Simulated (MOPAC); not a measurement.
**PM6 run of PbO (SMILES [O][Pb])**

Aim: the vertical ionisation energy of PbO at PM6, from 2 runs. 

The results are computed with MOPAC 23.2.5.

3 further runs of the same task are left out: 1 that didn't finish, 2 set aside as unsound or not needed.

**Measured values to compare with.**

From Huber and Herzberg, Constants of Diatomic Molecules, for the gas: harmonic wavenumber 721 cm⁻¹.

How close the calculation comes is told below.

## Step 1: The system as given

PbO has 2 atoms, charge 0, and is taken as a singlet. As SMILES, `[O][Pb]`. Geometry: optimised at PM6.

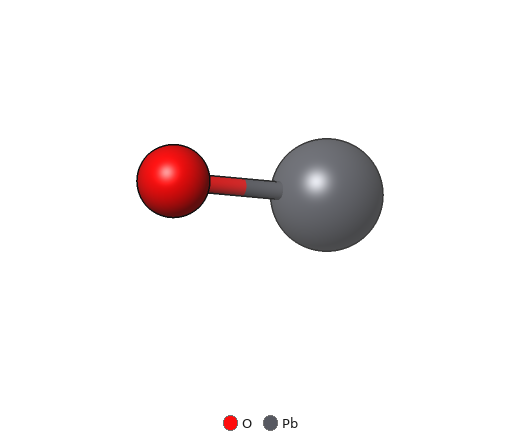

The structure, seen from a chosen angle (oxygen red, lead dark grey).

## Step 2: Vibrational wavenumbers at PM6

Contents of mol.mop:

```
PM6 THERMO FORCE AUX(PRECISION=9) THREADS=1
PbO

O     -0.001242 +1    -0.003299 +1     0.019030 +1
Pb    -0.005572 +1     0.017267 +1     1.889984 +1
```

On the command line:

```
$ mopac mol.mop
```

mol.out:

```text
MOPAC v23.2.5
PM6 CALCULATION RESULTS
[...]
           Empirical Formula: O Pb  =     2 atoms
      MOLECULAR POINT GROUP   :   C*v
[...]
 DIPOLE           X         Y         Z       TOTAL
 POINT-CHG.     7.757     0.000     0.000     7.757
 HYBRID        -2.516    -0.000     0.000     2.516
 SUM            5.241    -0.000     0.000     5.241
          GRADIENT NORM =   0.01404
[...]
          ZERO POINT ENERGY       1.123 KCAL/MOL
[...]
 FREQUENCY           785.26         O 1 -- Pb2        +100.0% (100.0%)    100.0%
[...]
   TEMP. (K)   PARTITION FUNCTION   H.O.F.    ENTHALPY  HEAT CAPACITY ENTROPY
                                   KCAL/MOL   CAL/MOLE    CAL/K/MOL  CAL/K/MOL
 298.00  VIB.     0.1023D+01                    51.8330     0.6747     0.2193
         ROT.     0.6389D+03                   592.1869     1.9872    14.8239
         INT.     0.6536D+03                   644.0199     2.6619    15.0432
         TRA.     0.3224D+28                  1480.4672     4.9680    42.1091
         TOT.                       42.520    2124.4870     7.6299    57.1523
 200.00  VIB.     0.1004D+01                     7.9325     0.2249     0.0467
         ROT.     0.4288D+03                   397.4409     1.9872    14.0315
[...]
           FORCE CONSTANT IN CARTESIAN COORDINATES (Millidynes/A)
    ATOM   CHEMICAL       X               Y               Z
   NUMBER   SYMBOL  FORCE CONSTANT  FORCE CONSTANT  FORCE CONSTANT
      1       O        5.396116        0.001950        0.001950
      2      Pb        5.396116        0.001950        0.001950
[...]
 * JOB ENDED NORMALLY *
[...]
```

Wall time 0.04 s (1 thread of Arm Neoverse V1, shared host).

## Step 3: The doublet cation: the energy at PM6

Contents of job.mop:

```
PM6 UHF CHARGE=1 DOUBLET DISP 1SCF AUX(PRECISION=9) THREADS=1
PM6 energy

O -0.001242 1 -0.003299 1 0.019030 1
Pb -0.005572 1 0.017267 1 1.889984 1
```

On the command line:

```
$ mopac job.mop
```

job.out:

```text
MOPAC v23.2.5
PM6 CALCULATION RESULTS
[...]
           Empirical Formula: O Pb  =     2 atoms
      MOLECULAR POINT GROUP   :   C*v
[...]
     SCF FIELD WAS ACHIEVED
[...]
                              SUM =        230.96939 KCAL/MOL = FINAL HEAT OF FORMATION
          TOTAL ENERGY            =       -366.16308 EV
          ELECTRONIC ENERGY       =       -496.87124 EV
          CORE-CORE REPULSION     =        130.70816 EV
          COSMO AREA              =         79.76 SQUARE ANGSTROMS
          COSMO VOLUME            =         64.58 CUBIC ANGSTROMS
          IONIZATION POTENTIAL    =         15.533664 EV
          ALPHA SOMO LUMO (EV)    =        -18.394 -6.778
          BETA  SOMO LUMO (EV)    =        -15.534 -7.309
          NO. OF ALPHA ELECTRONS  =          5
          NO. OF BETA  ELECTRONS  =          4
          MOLECULAR WEIGHT        =        223.1994         POINT GROUP:  C*v
[...]
                             CARTESIAN COORDINATES
   1    O       -0.001242000    -0.003299000     0.019030000
   2   Pb       -0.005572000     0.017267000     1.889984000
           Empirical Formula: O Pb  =     2 atoms
      MOLECULAR POINT GROUP   :   C*v
[...]
              NET ATOMIC CHARGES AND DIPOLE CONTRIBUTIONS
  ATOM NO.   TYPE          CHARGE      No. of ELECS.   s-Pop       p-Pop
    1          O          -0.335527        6.3355     1.79108     4.54445
    2         Pb           1.335527        2.6645     1.94489     0.71958
 DIPOLE           X         Y         Z       TOTAL
 POINT-CHG.    -0.008     0.040     3.659     3.660
 HYBRID         0.003    -0.016    -1.428     1.428
 SUM           -0.005     0.025     2.231     2.232
[...]
                    (S**2)  =    0.840131
[...]
 * JOB ENDED NORMALLY *
[...]
```

It took 0.02 s on 1 thread of Arm Neoverse V1, shared host.

## Step 4: Outcome

Level: PM6.

| quantity | value |
| --- | --- |
| run 2, PM6: heat of formation | 42.5 kcal/mol |
| run 2, PM6: harmonic wavenumber | 785 cm⁻¹ |
| run 2, PM6: zero-point energy | 4.7 kJ/mol |
| doublet cation: total energy | -13.45624 Eh |
| doublet cation: HOMO energy (over α and β) | -15.53 eV |
| doublet cation: LUMO energy (over α and β) | -7.31 eV |
| doublet cation: heat of formation | 231.0 kcal/mol |
| doublet cation: ⟨S²⟩ | 0.840 |
| vertical ionisation energy (to the doublet cation) | 8.172 eV |

In words: Removing an electron at fixed nuclei costs 8.17 eV (788 kJ/mol). The one mode (run 2, PM6) is real, so the shape is a minimum at this level. Experiment gives 721 cm⁻¹ for the harmonic wavenumber (Huber and Herzberg, Constants of Diatomic Molecules), so the computed value is 64 cm⁻¹ (9 %) too high.
